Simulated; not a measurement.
# NaBi (P4/mmm): phonons and vibrational spectra, part 2 of 3

Aim: the vibrations of NaBi (P4/mmm), their spectra, and whether the structure is stable.

DFT PBEsol, scalar-relativistic, plane waves, PAW; PAW set soft_1.

So far: Starting point; Relaxation. The relaxed cell has a = 3.389, c = 4.844 Å (conventional setting).

## (3) Tight relaxation

Phonons need a cell at rest on their own settings, so the relaxation is repeated with tight tolerances on forces and stress on the k mesh and occupations of the first response run.

input.yaml reads:

```yaml
crystal:
  lattice:
    - [3.3887076607, 0.0, 0.0]
    - [0.0, 3.3887076607, 0.0]
    - [0.0, 0.0, 4.844025683]
  atoms:
    - { symbol: Na, position: [0.5, 0.5, 0.5] }
    - { symbol: Bi, position: [0.0, 0.0, 0.0] }
kpoints:
  mp_grid: { grid: [16, 16, 10] }
hamiltonian:
  xc: pbesol
  pseudopotentials: { kind: paw, paw: { folder: soft_1 }, xc_functional: pbe }
scf:
  occupations: { method: methfessel_paxton, width: 0.2 }
output:
  forces: true
  stress: true
  eigenvalues: true
  write_density: true
  write_potential: true
  elf: true
  volumetric_format: npy
relax:
  adjacent_minimum: "off"
  f_tol: 0.001
  max_steps: 60
  cell: { stress_tol: 0.01 }
```

The run is started by

```sh
$ dft run input.yaml --threads 4 --pin off --max-ram 15360MiB --backend cpu --events-out ev --progress --plain --runs-dir out
```

Numbers of over 12 decimals in the logs are rounded to 6 here.

Output:

```text
[...]
Crystal: 2 atoms, lattice volume = 55.626 Å³
Basis set: ecut = 420 eV, 1069 PW (Γ), exchange–correlation on 48×48×72 points (8 copies of the dense FFT grid, shifted against one another)
Bands: 16, of which v1, the nominal top of the filled ones, is band 12 counted from 1 (11 counted from 0)
Symmetry: 16 space group operations
[...]
k-points: 270 of 2560
[...]
k-point 269: bands = [... 8 lower, -14.5251, -0.9197, 5.3932, 5.3932, 7.6228, 10.8011, 11.3641, 11.3641]
--- Relaxed structure (4 steps of the walk, 4 accepted, 1 SCFs on fresh bases) ---
[...]
cell:  # Å, volume = 55.5743 Å³
    - [3.377678, 0, 0.0]
    - [0, 3.377678, 0.0]
    - [0.0, 0.0, 4.871221]
  atoms:
    - { symbol: Na, position: [0.5, 0.5, 0.5] }
    - { symbol: Bi, position: [0, 0, 0.0] }
[key lines of the parts left out:]
SCF converged after 6 iterations
Free energy (F): -13720.974809 eV
Fermi energy:    7.724708 eV
P = ⅓ Tr σ = -0.0018 GPa (-0.018 kbar)
```

It took 14 s on 4 threads of Arm Neoverse V2, shared host; peak memory 0.52 GiB; 54 s of CPU time.

The steps of the relaxation:

| step | energy less that of the first step (eV) | largest force component (eV/Å) | pressure (GPa) | volume (Å³) |
| --- | --- | --- | --- | --- |
| 1 | 0.0000 | 0.0000 | -0.08 | 55.63 |
| 2 | -0.0004 | 0.0000 | 0.02 | 55.51 |
| 3 | -0.0004 | 0.0000 | 0.01 | 55.55 |
| 4 | -0.0004 | 0.0000 | 0.00 | 55.57 |
| 5* | -0.0004 | 0.0000 | 0.00 | 55.57 |

Relaxation steps marked * repeat the geometry before them on a plane-wave basis chosen anew for their cell, so energy and pressure can jump there.

Forces are held to the 16 operations that the run works with; a distortion that breaks them can't arise in this run.

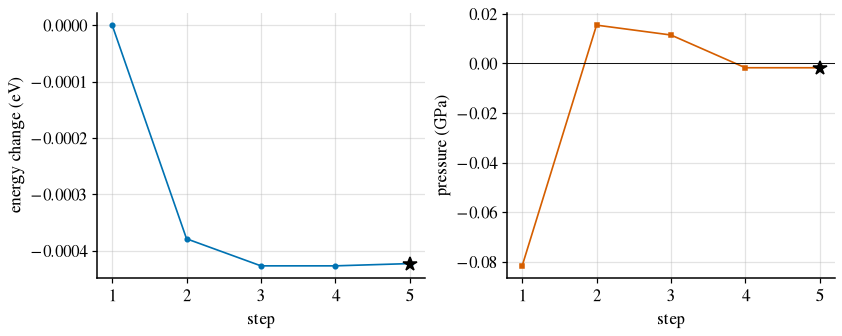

Energy and pressure along the relaxation. Stars mark steps on a basis chosen anew.

| conventional cell, symmetrised | before | after | change |
| --- | --- | --- | --- |
| a (Å) | 3.389 | 3.378 | -0.3 % |
| b (Å) | 3.389 | 3.378 | -0.3 % |
| c (Å) | 4.844 | 4.871 | +0.6 % |
| volume (Å³/atom) | 27.81 | 27.79 | -0.1 % |

Final coordinates:

```cif
data_structure
_symmetry_space_group_name_H-M 'P 1'
_symmetry_Int_Tables_number 1
_cell_length_a 3.3777
_cell_length_b 3.3777
_cell_length_c 4.8712
_cell_angle_alpha 90.000
_cell_angle_beta 90.000
_cell_angle_gamma 90.000
_cell_volume 55.57
loop_
_atom_site_label
_atom_site_type_symbol
_atom_site_fract_x
_atom_site_fract_y
_atom_site_fract_z
_atom_site_occupancy
Na1 Na 0.50000 0.50000 0.50000 1
Bi2 Bi 0.00000 0.00000 0.00000 1
```

This step gave:

```yaml
pressure: -0.001771 GPa
volume_per_atom: 27.79 Å³
```

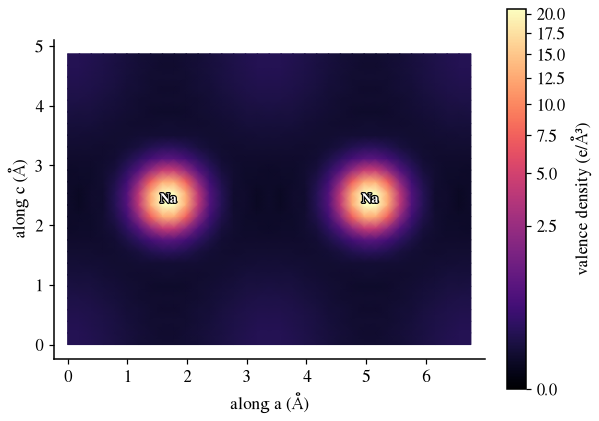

Valence density in the ac plane at fractional y = 0.500, with atoms of Na within 0.2 Å of it. It is the smooth field of the valence electrons, not physical close to the nuclei. The colour scale is stretched toward low values.

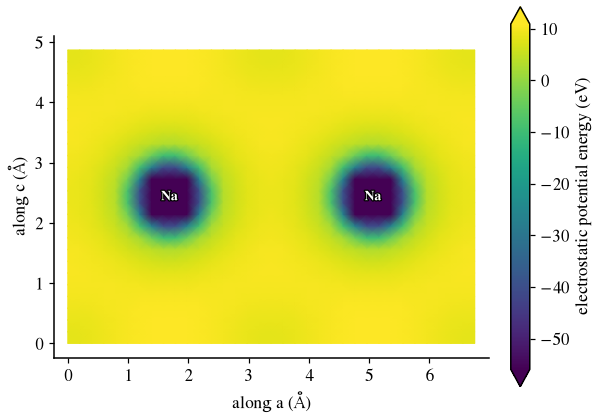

Electrostatic potential energy in the ac plane at fractional y = 0.500, with atoms of Na within 0.2 Å of it. With pseudopotentials it is smooth inside the atoms' cores, unlike the true potential.

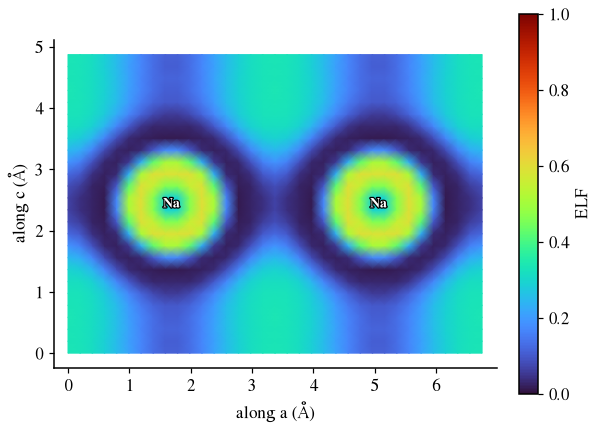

ELF in the ac plane at fractional y = 0.500, with atoms of Na within 0.2 Å of it. It is the smooth field of the valence electrons, not physical close to the nuclei.

The forces vanish by symmetry and the pressure is -0.002 GPa, within the tolerances set. The cell now holds 27.79 Å³/atom.

## (4) Zone-centre response

The zone centre comes first: it holds the modes that light can see, as far as symmetry allows. No field response is asked, since the mesh shows no gap.

input.yaml, the sections that differ from step 3:

```yaml
crystal:
  lattice:
    - [3.3776781466, 0.0, 0.0]
    - [0.0, 3.3776781466, 0.0]
    - [0.0, 0.0, 4.8712213389]
  atoms:
    - { symbol: Na, position: [0.5, 0.5, 0.5] }
    - { symbol: Bi, position: [0.0, 0.0, 0.0] }
output:
  eigenvalues: true
phonons:
  method: dfpt
# kpoints, hamiltonian, scf: as in step 3
# relax: removed
```

Output:

```text
zone centre: on kpoints.mp_grid the ground state, and the responses unless they are solved on pairs of k-points, stand on 486 of the mesh's 2560 k-points, reduced under 8 symmetry operations, with k and −k counted as one. Each operation leaves every solved displacement unchanged or reverses it
[...]
Crystal: 2 atoms, lattice volume = 55.574 Å³
Basis set: ecut = 420 eV, 1073 PW (Γ), exchange–correlation on 48×48×72 points (8 copies of the dense FFT grid, shifted against one another)
Bands: 16, of which v1, the nominal top of the filled ones, is band 12 counted from 1 (11 counted from 0)
Symmetry: 16 space group operations
k-points: 486 of 2560 (irreducible under 8 space group operations)
[...]
SCF iter   1: F=—  HF=-13721.626293 eV  |F-HF|=—  |Δ(HF+E_count)|=         —  Δρ=4.39e-2  dr2=1.51e0  ethr=3.10e-3  ⟨swp⟩=5.0  Hψ=41988  notcnv=0
[...]
SCF iter  12: F=-13720.974809 eV  HF=-13720.974809 eV  |F-HF|=1.82e-12  |Δ(HF+E_count)|=  7.28e-12  S|Δr|=    0.00e0  Δρ=5.49e-8  dr2=1.50e-12  ethr=1.00e-12  ⟨swp⟩=5.7  Hψ=30588  notcnv=0
the search or the solves at the SCF's close seem to have found levels that the self-consistency loop had missed (the run counts 2). By its estimate they hold under 1e-12 electrons; where the run keeps them, the occupations were computed again with them
SCF 1 converged in 12 iterations: F = -13720.974809 eV  dr2 = 1.50e-12
[...]
DFPT response loops at Γ: preconditioner auto → Kerker (q_TF=auto, 2.372 Å⁻¹) (partly filled bands, converged f_vac=0.000); β = 1.00, the filter's whole step (`scf.mixing.beta` (0.50) is not read by the response loops under this deck's `scf.mixing.preconditioner`; to damp them name `kerker` or `kerker_dos`, under which they read `scf.mixing.beta`, and type it under 1.00, their step now; both keys bind the ground state too); Broyden in place of MSR1
SCF converged after 12 iterations
[...]
Free energy (F): -13720.974809 eV
[...]
Internal energy: -13720.974392 eV  (E = F + TS)
E sigma→0 (E₀):  -13720.974705 eV
Entropy (-TS):   -0.000417 eV (-0.209 meV/atom)
Fermi energy:    7.724707 eV
[...]
--- Band table (eV; the first three rows and the last of 486) ---
  k-point 0: bands = [... 8 lower, -14.5857, -4.2546, 5.7004, 8.1794, 10.8363, 10.8363, 14.1207, 14.6367]
  k-point 1: bands = [... 8 lower, -14.5856, -4.2379, 5.3091, 8.7378, 10.8515, 10.8515, 14.1566, 14.6878]
  k-point 2: bands = [... 8 lower, -14.5855, -4.1933, 4.6237, 9.9253, 10.8919, 10.8919, 14.2558, 14.8410]
  k-point 485: bands = [... 8 lower, -14.5251, -0.9197, 5.3932, 5.3932, 7.6228, 10.8011, 11.3641, 11.3641]
--- Phonons (Γ-DFPT): 4 representative perturbations + reference, on 486 of 2560 k-points (Σ response iterations 12) ---
  k mesh reduced under 8 symmetry operations, with k and −k counted as one. Each operation leaves every solved displacement unchanged or reverses it
  ASR residual: 1.590e-5 → 0.000e0 eV/Å²; symmetrization residual: 3.642e-6 eV/Å²
  ASR residual per site (eV/Å²): 1.59e-5 1.21e-5
  Γ frequencies (cm⁻¹): 0.00 0.00 0.00 102.14 102.14 161.65
  non-analytic LO–TO correction: not included (Born effective charges unavailable; polar crystals: no LO–TO splitting at Γ)
```

Run time: 37 s. Hardware: 4 threads; peak memory 1.3 GiB.

This step gave:

```
sum-rule residual before enforcement                    : 1.59e-5 eV/Å²
point group                                             : 4/mmm
highest optical mode at the zone centre (no LO-TO term) : 161.7 cm⁻¹
lowest optical zone-centre mode                         : 102.1 cm⁻¹
```

Patterns of degenerate modes are one choice out of their space. The modes at Γ (shares of kinetic energy by element, %):

| mode | frequency (cm⁻¹) | symmetry | Na % | Bi % |
| --- | --- | --- | --- | --- |
| 1 | 0.0 | acoustic | 10 | 90 |
| 2 | 0.0 | acoustic | 10 | 90 |
| 3 | 0.0 | acoustic | 10 | 90 |
| 4 | 102.1 | Eu | 90 | 10 |
| 5 | 102.1 | Eu | 90 | 10 |
| 6 | 161.7 | A2u | 90 | 10 |

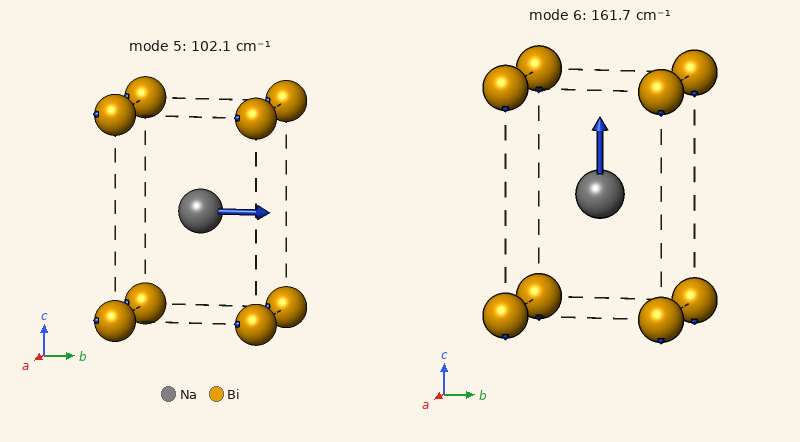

Displacement patterns of modes 5 and 6 at Γ; arrows are exaggerated. Some periodic images of atoms are drawn too.

Before it was imposed, the acoustic sum rule was missed by 1.6e-5 eV/Å². Small misses are needed for a sound result but don't prove that mesh and cutoff are converged. The lowest optical mode is real, 102 cm⁻¹.

(Continued in part 3 of 3.)

[Logs are printed without paths, hosts, clocks, repeated set-up lines and the standing remarks that a program may print on its own settings, such as how far it seeks lower states.]

[Hosts, paths, dates, database ids (printed as entryN), source tags and the programs' standing remarks are cut or masked in the printed files.]
